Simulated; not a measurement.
```
La Mg Ni
1.0
     4.83155    0.00000    0.00000
    -2.41577    4.18424    0.00000
     0.00000    0.00000   23.44371
La Mg Ni
3 6 27
Direct
  0.00000 0.00000 0.00000
  0.66667 0.33333 0.33333
  0.33333 0.66667 0.66667
  0.00000 0.00000 0.14478
  0.66667 0.33333 0.47812
  0.33333 0.66667 0.81145
  0.66667 0.33333 0.18855
  0.33333 0.66667 0.52188
  0.00000 0.00000 0.85522
  0.33333 0.66667 0.16667
  0.00000 0.00000 0.50000
  0.66667 0.33333 0.83333
  0.66667 0.33333 0.99992
  0.33333 0.66667 0.33325
  0.00000 0.00000 0.66659
  0.33333 0.66667 0.00008
  0.00000 0.00000 0.33341
  0.66667 0.33333 0.66675
  0.50108 0.49892 0.08545
  0.16775 0.83225 0.41878
  0.83441 0.16559 0.75211
  0.50108 0.00216 0.08545
  0.16775 0.33550 0.41878
  0.83441 0.66883 0.75211
  0.99784 0.49892 0.08545
  0.66450 0.83225 0.41878
  0.33117 0.16559 0.75211
  0.16559 0.83441 0.24789
  0.83225 0.16775 0.58122
  0.49892 0.50108 0.91455
  0.66883 0.83441 0.24789
  0.33550 0.16775 0.58122
  0.00216 0.50108 0.91455
  0.16559 0.33117 0.24789
  0.83225 0.66450 0.58122
  0.49892 0.99784 0.91455
```

Space group R-3m; spin-polarised.

All numbers below come from DFT PBEsol, scalar-relativistic, plane waves, PAW.

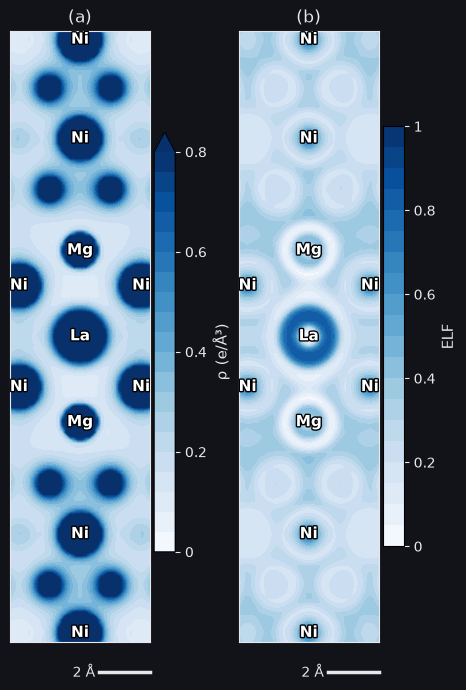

LaMg2Ni9. (a) valence pseudo-density; (b) electron localisation function on the (100) plane of the conventional cell.

Question: What do the fields say about this system?

Answer: The section cuts through La, Mg and Ni sites.
Atoms just off the plane (Ni, 0.7 Å away) can leave unmarked features too.
Mg–Ni (2.79 Å): the density is about 0.18 e/Å³ at the midpoint, with its minimum of 0.14 e/Å³ about 1.1 Å from Mg; the ELF is about 0.35 at the midpoint.
La–Ni (3.14 Å): the density is about 0.17 e/Å³ at the midpoint; the ELF is about 0.15 at the midpoint (no localised pair shows between them).
Between the atoms the lowest density in this plane is 0.08 e/Å³.
The features right at La and Ni lie inside the PAW spheres, where the map follows smoothed inner orbitals and isn't to be read closely.

Question: Metal or insulator at this level of theory?

Answer: It is gapless in this calculation (a metal or semimetal).

Time and hardware: the PBEsol cell relaxation behind this (12 atoms in its input) needed 7.8 min (wall time) on 8 threads of Arm Neoverse N1, with a peak memory of 2.6 GiB. The command was `dft run input.yaml --threads 8 --pin off --max-ram 14336MiB --backend cpu --events-out ev --progress --plain --runs-dir out`. The host was shared with other jobs. The program was a development build.
